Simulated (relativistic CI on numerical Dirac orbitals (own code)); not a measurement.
**Zn IV (Zn³⁺): levels and lines**

Aim: the low levels of Zn³⁺, their labels and the strongest lines; runs with one setting changed show what the result hangs on.

Method: Dirac-Coulomb-Breit CI, KLI orbitals optimised for each configuration, model QED (radiative potential, 1s self-energy scaled to tabulated hydrogen-like ionisation energies), valence Slater integrals scaled by 0.85, P86 correlation energy added to each configuration. Code: relativistic CI on numerical Dirac orbitals (own code) version 3.

## (1) What is computed

- ion: Zn³⁺ (Zn IV)
- nuclear charge: 30
- electrons: 27
- isotope: A = 64
- first configuration typed: [Ar] 3d9

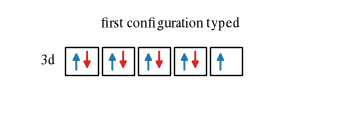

Outer shells as boxes.

## (2) CI with the chosen configurations

Settings of the run:

```ini
atom Zn  Z=30  charge=3  electrons=27
nucleus A=64  rms_radius_fm=3.9283
hamiltonian dirac-coulomb  breit=on  qed=on  c_scale=1
orbitals kli  potential=per-configuration
slater_scale 0.85
correlation p86
mixing on
configurations
  [Ar] 3d9
  [Ar] 3d8 4s
  [Ar] 3d8 4p
  [Ar] 3d8 4d
  [Ar] 3d8 5s
  [Ar] 3d7 4s2
  [Ar] 3d8 5p
  [Ar] 3d8 4f
  [Ar] 3d8 5d
  [Ne] 3s2 3p5 3d10
  [Ar] 3d8 6s
  [Ar] 3d7 4s 4p
  [Ar] 3d8 6p
  [Ar] 3d8 5f
  [Ar] 3d8 5g
  [Ar] 3d8 6d
  [Ar] 3d7 4p2
  [Ar] 3d7 4s 4d
end
```

On the command line:

```console
python run_levels.py task.json out
```

task.json lists these runs, among others, and the program works through them in turn.

## (4) No correlation estimate

Settings: those of step 2 with these lines changed.

```diff
@@ -5,3 +5,3 @@
 slater_scale 0.85
-correlation p86
+correlation none
 mixing on
```

## (5) Slater integrals scaled by 1

Settings: those of step 4 with these lines changed.

```diff
@@ -4,4 +4,4 @@
 orbitals kli  potential=per-configuration
-slater_scale 0.85
-correlation none
+slater_scale 1
+correlation p86
 mixing on
```

## (6) Without QED terms

Settings: those of step 5 with these lines changed.

```diff
@@ -2,5 +2,5 @@
 nucleus A=64  rms_radius_fm=3.9283
-hamiltonian dirac-coulomb  breit=on  qed=on  c_scale=1
+hamiltonian dirac-coulomb  breit=on  qed=off  c_scale=1
 orbitals kli  potential=per-configuration
-slater_scale 1
+slater_scale 0.85
 correlation p86
```

## (7) Non-relativistic limit (c × 1000)

Settings: those of step 6 with these lines changed.

```diff
@@ -2,3 +2,3 @@
 nucleus A=64  rms_radius_fm=3.9283
-hamiltonian dirac-coulomb  breit=on  qed=off  c_scale=1
+hamiltonian dirac-coulomb  breit=off  qed=off  c_scale=1000
 orbitals kli  potential=per-configuration
```

(Steps that only read results are left out.)

**Question.** What will these runs give? Wanted: lowest level; first excitation; lowest level of the other parity; fastest E1 line; ionisation energy; mean error of paired levels.

The runs gave:

| run | time | mean size of shift, levels followed (cm⁻¹) | lowest level | ionisation energy (eV) | mean error to measured (cm⁻¹) |
| --- | --- | --- | --- | --- | --- |
| main run | 1.8 s | 0 | 3d9 2D5/2 | 58.691 | 3689 |
| no correlation estimate | 1.8 s | 5680 | 3d9 2D5/2 | 57.307 | 10424 |
| Slater integrals scaled by 1 | 1.8 s | 1482 | 3d9 2D5/2 | 58.405 | - |
| without QED terms | 1.3 s | 119 | 3d9 2D5/2 | 58.688 | 3744 |
| non-relativistic limit (c × 1000) | 1 s | 5923 | 3d9 2D5/2 | - | - |

The measured ionisation energy (NIST) is 59.573 eV.

| quantity | value |
| --- | --- |
| lowest level | 3d9 2D5/2 |
| first excitation | 3d9 2D3/2, 2672.8 cm⁻¹ |
| lowest level of the other parity | 3d8 4p 4D°7/2, 197749 cm⁻¹ |
| levels in the model | 1457 |
| fastest E1 line (by rate) to the lowest level among the lowest 400 of 1457 levels | 27.45 nm, from 3d8 4f 2F°7/2 + 3d8 5p 2F° |
| ionisation energy | 58.691 eV |
| ionisation energy, measured (NIST) | 59.573 eV |
| mean error of paired levels | 3689 cm⁻¹ over 55 |

In words: 3d9 2D5/2 comes out lowest; its LS label holds 100 % and its jj label 100 %; over the low levels the means are 90 and 71 %, so LS coupling describes them better. The ionisation energy from the two ground configurations alone is 1.5 % below the measured value. The largest mover is «non-relativistic limit (c × 1000)» (5923 cm⁻¹ on average). No change brings the levels clearly nearer the measured ones. The scale of 0.85 was itself chosen against such measured levels. In a near-neutral ion this small CI can misplace whole configurations by 10,000 cm⁻¹ or more. Lifetimes count radiative decay inside the model alone.

**Sources of the measured values.**

From NIST: ionisation energy of Zn³⁺ 59.573 ± 0.019 eV.

Time and hardware: 5 timed runs behind this needed 1 to 1.8 s of wall time each (median 1.8 s), on one thread (processor not recorded).
